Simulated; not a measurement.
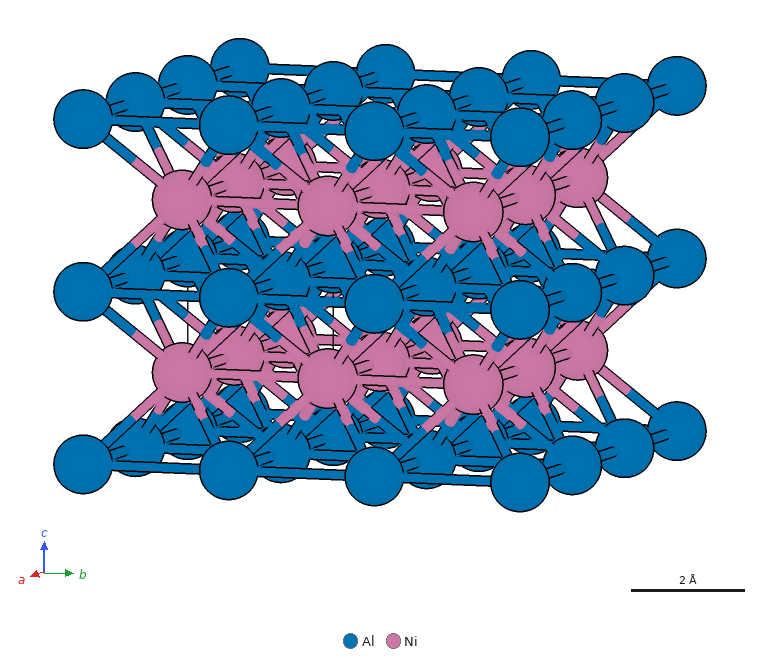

Fig. 1: The structure (ball-and-stick view of the cell of the calculation, repeated 3 × 3 × 2, seen slightly off an axis). An atom can appear more than once, as a periodic image.

## Run report: AlNi, single-point calculation

- system: AlNi (2 atoms in the cell)
- method: DFT PBEsol, scalar-relativistic, plane waves, PAW, no spin polarisation

The structure derives from a Materials Project entry. It belongs to a series of runs on one base structure; here: mixing beta: 0.6.

Input file:
```yaml
crystal:
  lattice:
    - [1.938694, -1.95319015, 0.0]
    - [1.938694, 1.95319015, 0.0]
    - [0.0, 0.0, 3.0994300413]
  atoms:
    - { symbol: Al, position: [0.0, 0.0, 0.0] }
    - { symbol: Ni, position: [0.5, 0.5, 0.5] }
basis:
  ecutwfc: 420
kpoints:
  mp_grid: { grid: [16, 16, 14] }
hamiltonian:
  xc: pbesol
scf:
  occupations: { method: gaussian, width: 0.1 }
  mixing: { beta: 0.6 }
  max_iter: 120
  lower_state_search: "off"
  initial_density: { chi_scale: 0, normalization: atom }
output:
  forces: true
  stress: true
  eigenvalues: true
```

Hardware: 1 thread of Intel Xeon (Granite Rapids), 192 GiB of memory available, shared host.

Launched with:
```bash
dft run input.yaml --threads 1 --pin off --max-ram 2560MiB --backend cpu --events-out ev --progress --plain --runs-dir out
```

Output:
```
Engine: dft, x86_64-unknown-linux-gnu
Pseudopotentials: kind: paw
Pseudopotential: Al, paw, valence charge 3, recommended cutoff 420 eV (normal), Al.paw
Pseudopotential: Ni, paw, valence charge 18, recommended cutoff 420 eV (normal), Ni.paw
Functional definition: PBEsol
  exchange = pbesol_x
  correlation = pbesol_c
Crystal: 2 atoms, lattice volume = 23.473 Å³
Basis set: ecut = 420 eV, 475 PW (Γ), exchange–correlation on 40×40×48 points (8 copies of the dense FFT grid, shifted against one another)
Bands: 15, of which v1, the nominal top of the filled ones, is band 11 counted from 1 (10 counted from 0)
Symmetry: 8 space group operations
Space group: Cmmm (ITA 65), of the structure as read, at distance tolerance 2.9e-5 Å
k-points: 584 of 3584
Non-local potential: Al, projectors of the file, l = 0: 2, l = 1: 2, l = 2: 1
Non-local potential: Ni, projectors of the file, l = 0: 3, l = 1: 2, l = 2: 3, l = 3: 1
PAW form: soft (Blöchl's): semilocal exchange-correlation on the pseudo side does not see the compensation charge
PAW frozen core: Al, regenerated for the run's functional, and the local potential with it (the file was generated under x = pbe(κ = 0.804, μ = 0.2195149727645171), c = pbe(β = 0.06672455060314922))
PAW frozen core: Ni, regenerated for the run's functional, and the local potential with it (the file was generated under x = pbe(κ = 0.804, μ = 0.2195149727645171), c = pbe(β = 0.06672455060314922))
PAW one-centre angular grid: Al, 110 points (default); XC on 64 Gauss nodes
PAW one-centre angular grid: Ni, 590 points (default); XC on 64 Gauss nodes
Initial density: superposition of atomic densities (neutral atoms: chi_scale 0, normalization atom)
Initial wavefunctions: pseudopotential atomic-orbital guess
Functional: x = pbesol(κ = 0.804, μ = 0.12345679012345678), c = pbesol(β = 0.046)
SCF iter   1: F=—  HF=-6331.243474 eV  |F-HF|=—  |Δ(HF+E_count)|=         —  Δρ=9.98e-2  dr2=2.23e0  ethr=3.10e-3  ⟨swp⟩=4.2  Hψ=39267  notcnv=0
preconditioner: auto → none  [metal: Δε(μ)=0.007 eV  Ē_g=10.352 eV  σ=0.100 eV  W_gap=0.04  n_scr=6 (ndim 8)  ℏωp=27.6 eV  f_vac=0.000  D(μ)=0.76/eV (n_scr^D=6)  sad-step TF]
SCF iter   2: F=—  HF=-6331.293918 eV  |F-HF|=—  |Δ(HF+E_count)|=   5.04e-2  Δρ=1.35e-1  dr2=2.20e0  ethr=3.10e-3  ⟨swp⟩=3.0  Hψ=23170  notcnv=0  defer=216
SCF iter   3: F=—  HF=-6330.881059 eV  |F-HF|=—  |Δ(HF+E_count)|=   4.13e-1  Δρ=2.08e-2  dr2=7.68e-2  ethr=3.10e-3  ⟨swp⟩=2.2  Hψ=18906  notcnv=0  defer=183
SCF iter   4: F=—  HF=-6330.823183 eV  |F-HF|=—  |Δ(HF+E_count)|=   5.79e-2  Δρ=9.43e-3  dr2=1.53e-2  ethr=3.66e-4  ⟨swp⟩=2.1  Hψ=15221  notcnv=0  defer=180
SCF iter   5: F=—  HF=-6330.822015 eV  |F-HF|=—  |Δ(HF+E_count)|=   1.17e-3  Δρ=1.24e-3  dr2=3.80e-4  ethr=7.27e-5  ⟨swp⟩=2.5  Hψ=12913  notcnv=0  defer=180
SCF iter   6: F=—  HF=-6330.821957 eV  |F-HF|=—  |Δ(HF+E_count)|=   5.80e-5  Δρ=7.69e-4  dr2=1.08e-4  ethr=1.81e-6  ⟨swp⟩=1.3  Hψ=10787  notcnv=0  defer=180
SCF iter   7: F=—  HF=-6330.821945 eV  |F-HF|=—  |Δ(HF+E_count)|=   1.19e-5  Δρ=2.58e-5  dr2=1.04e-7  ethr=5.16e-7  ⟨swp⟩=1.0  Hψ=8626  notcnv=0  defer=180
SCF iter   8: F=—  HF=-6330.821968 eV  |F-HF|=—  |Δ(HF+E_count)|=   2.36e-5  Δρ=6.62e-6  dr2=8.33e-9  ethr=4.76e-10  ⟨swp⟩=6.3  Hψ=41005  notcnv=0
SCF iter   9: F=-6330.821968 eV  HF=-6330.821968 eV  |F-HF|=2.11e-10  |Δ(HF+E_count)|=  9.84e-10  Δρ=1.35e-6  dr2=2.74e-10  ethr=3.97e-11  ⟨swp⟩=2.0  Hψ=25668  notcnv=0
SCF 1 converged in 9 iterations: F = -6330.821968 eV  dr2 = 2.74e-10
  greatest PAW one-centre occupation: 1.001 electrons in one spin orbital (limit 2), on the Ni atom at site 1 (counted from 0), in its partial waves of l = 1
```

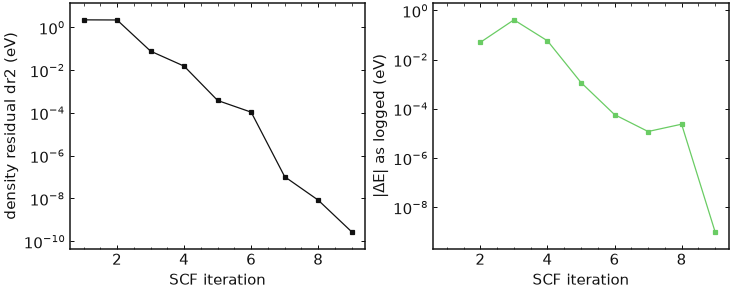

Fig. 2: Convergence of the self-consistent field: density residual dr2 and size of the energy change against the SCF iteration. The residual falls at every step.

```
SCF converged after 9 iterations
Free energy (F): -6330.821968 eV
Harris-Foulkes:  -6330.821968 eV  (|F-HF|=2.11e-10)
Internal energy: -6330.817068 eV  (E = F + TS)
E sigma→0 (E₀):  -6330.819518 eV
Entropy (-TS):   -0.004900 eV (-2.450 meV/atom)
Fermi energy:    14.183560 eV
--- Per-component energies (eV) ---
  E_band       = -332.020463
  E_kinetic    = 312.002875
  E_local      = -4435.642566  (includes V_loc(G=0)·N_el)
  E_nonlocal   = 648.428044
  E_hartree    = 1908.329577
  E_xc         = -125.920483
  E_vxc        = -141.156067  (∫ρ·V_xc dr)
  E_paw        = -2052.511645  (= ΣΔE_a)
  E_vpaw       = -532.311002  (= ΣTr[D̂ρ^β])
  E_aug_tail   = 0.000507  (compensation charges beyond the density's cutoff)
  E_ewald      = -2585.719804
  E_core_change = 0.216428  (= ΣΔE_core)
  E_smearing   = -0.004900  (= −TS)
  E_closure    = -0.000000  (closes the sum)
  Σ components = -6330.821968   (vs F -6330.821968, Δ=0.00e0)
--- Forces (eV/Å), atoms counted from 1 ---
  atom   1  Al     0.00000000     0.00000000     0.00000000
  atom   2  Ni    -0.00000000    -0.00000000     0.00000000
  max |Σ_I F_I| component: 3.74e-29 eV/Å
--- Stress (GPa, compression-positive) ---
        3.346345      -0.000000      -0.000000
       -0.000000       1.785950       0.000000
       -0.000000       0.000000      -4.091391
  P = ⅓ Tr σ = 0.3470 GPa (3.470 kbar)
--- Band table (eV; the first three rows and the last of 584) ---
  k-point 0: bands = ["-88.8832", "-49.4528", "-49.4162", "-49.4120", "2.8660", "10.7308", "10.8723", "12.5149", "12.5348", "12.8290", "17.0830", "21.1863", "21.2299", "21.3304", "22.7965"]
  k-point 1: bands = ["-88.8831", "-49.4532", "-49.4162", "-49.4120", "2.9474", "10.6935", "10.8871", "12.4909", "12.5111", "12.8311", "16.4801", "21.2892", "21.3321", "22.0372", "22.7856"]
  k-point 2: bands = ["-88.8831", "-49.4546", "-49.4161", "-49.4119", "3.1904", "10.5523", "10.9290", "12.4249", "12.4460", "12.8370", "15.3264", "21.5919", "21.6326", "22.7540", "23.4973"]
  k-point 583: bands = ["-88.8771", "-49.4551", "-49.4510", "-49.4474", "9.9789", "9.9949", "10.0245", "12.9941", "13.3433", "15.9802", "16.2050", "16.3246", "18.1189", "18.2583", "18.3487"]
```

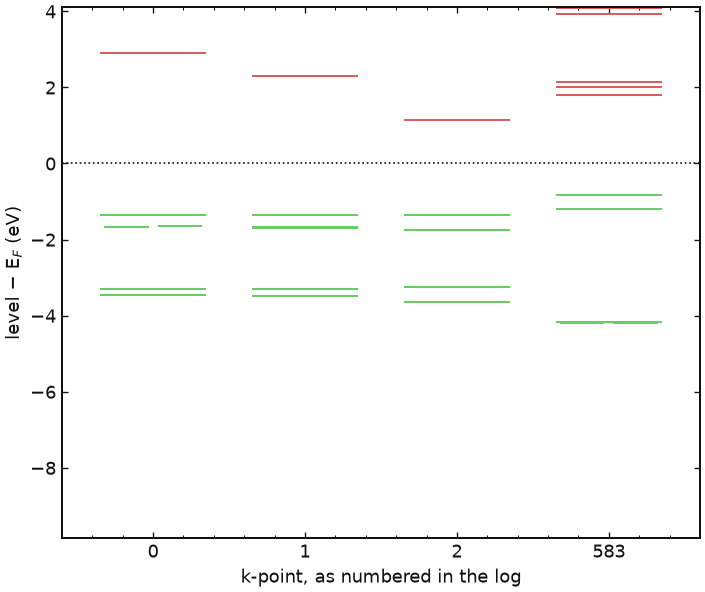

Fig. 3: Kohn–Sham levels near the Fermi level (dotted) at the few k-points that the log prints; levels within 0.02 eV of each other stand side by side. The system is metallic on the full mesh.

Results in brief:

- outcome: converged
- space group (tolerance 0.01 Å): Cmmm (65)
- electrons treated: 21
- free energy: −6330.8220 eV
- Fermi energy: 14.184 eV
- gap on the k-point mesh: none (metallic)
- pressure: 0.35 GPa
- largest force (length of the vector): under 0.001 eV/Å
- wall time: 6.6 s
- peak memory: 0.47 GiB

Remarks:

The run has no spin polarisation, so a magnetic state may lie lower.
